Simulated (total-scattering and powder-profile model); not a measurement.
# Small-angle scattering by a nanoparticle of Li₂VO₂F

A sphere 2.4 nm across, with 799 atoms, was cut from crystalline Li₂VO₂F, and its scattering of X-rays was summed over all pairs of atoms. It lies in vacuum.

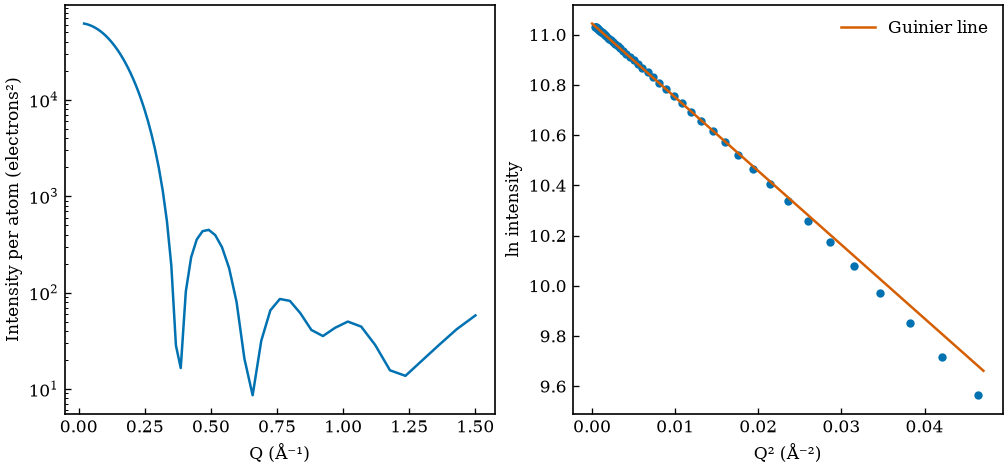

At small Q the intensity follows exp(−Q²R_g²/3). The slope of ln I against Q² is −29.4 Å², so R_g = √(3 × 29.4) = 9.4 Å; the atoms' positions give 9.2 Å. For a smooth sphere R_g = √(3/5) R, 9.3 Å for the radius of 12 Å. The first minimum, at 0.38 Å⁻¹, tells the size too: a sphere has it where QR = 4.49, so R = 11.8 Å. Whether Li₂VO₂F takes this structure at room conditions isn't tested here.

Unless a measurement is named, the values are calculated.
